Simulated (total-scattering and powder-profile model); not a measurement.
# Sr₂FeCoO₆: the same powder, randomly packed and textured

Sr₂FeCoO₆, triclinic, space group P1 (No. 1), a = 5.480 Å, b = 5.525 Å, c = 9.513 Å, α = 74.2°, β = 73.4° and γ = 60.4° (computed by DFT). The lines were simulated for X-rays of 0.8266 Å, once for crystallites that point in all directions alike and once for a sample with a preferred orientation. Lines that stand closer than their width are drawn as one, and each pattern is scaled to its own strongest.

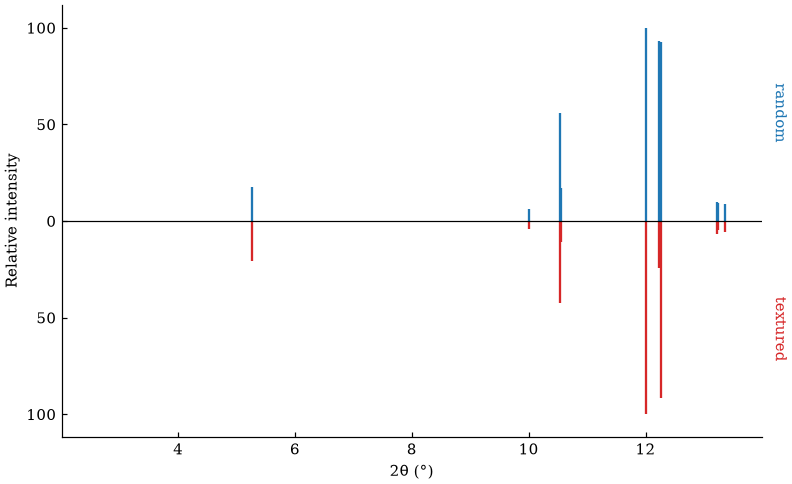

(101̄) at 12.2° changes most, from 93 % to 24 % of the strongest peak. The texture follows the March–Dollase function with parameter 1.5, over 1: crystallites lie mostly with (100) planes standing on the sample's surface, as needles do, and reflections of planes near to (100) lose. Positions don't change, so such a pattern still fits the lattice but not the intensities that the structure alone would give. The structure is taken as given: this run doesn't tell whether it is the form that the compound takes at room conditions.

Measured cost of a run of the study that this comes from (pymatgen, X-ray powder pattern, Sr2FeCoO6): 1.2 s on 1 thread of Arm Neoverse V2, shared host.
